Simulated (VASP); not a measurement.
# Which axis? Three views of WP

WP in the orthorhombic space group Pnma, with a = 5.681 Å, b = 3.225 Å and c = 6.187 Å. Cell and atoms were relaxed with LDA in VASP.

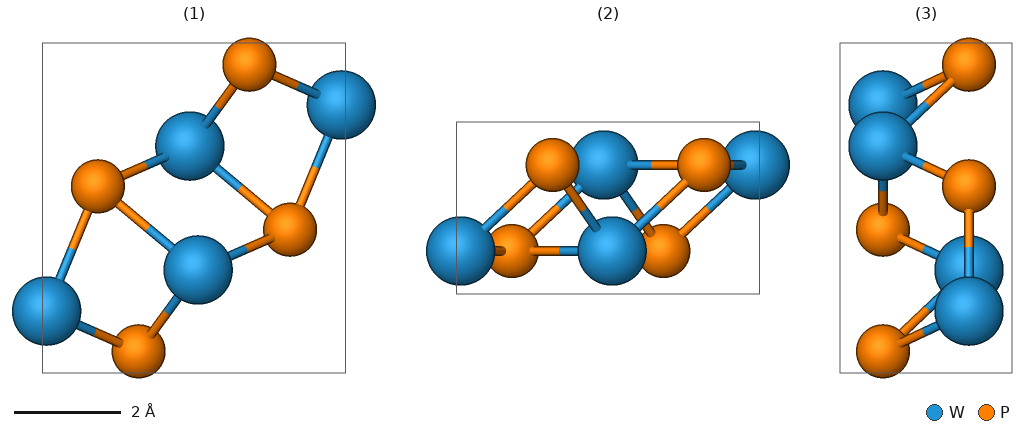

**Panel (1) looks down which axis?** Down b: its outline is spanned by a and c (5.68 by 6.19 Å), which the scale bar confirms.

**Panel (2) looks down which axis?** Down c: its outline is spanned by a and b (5.68 by 3.23 Å), which the scale bar confirms.

**Panel (3) looks down which axis?** Down a: its outline is spanned by b and c (3.23 by 6.19 Å), which the scale bar confirms.

Run time: 3 min on 8 MPI ranks of AMD EPYC 7R43 (Zen 3), shared host (VASP, cell relaxation, LDA, PW, 8 atoms, k-mesh 4×6×3, cutoff 520 eV).
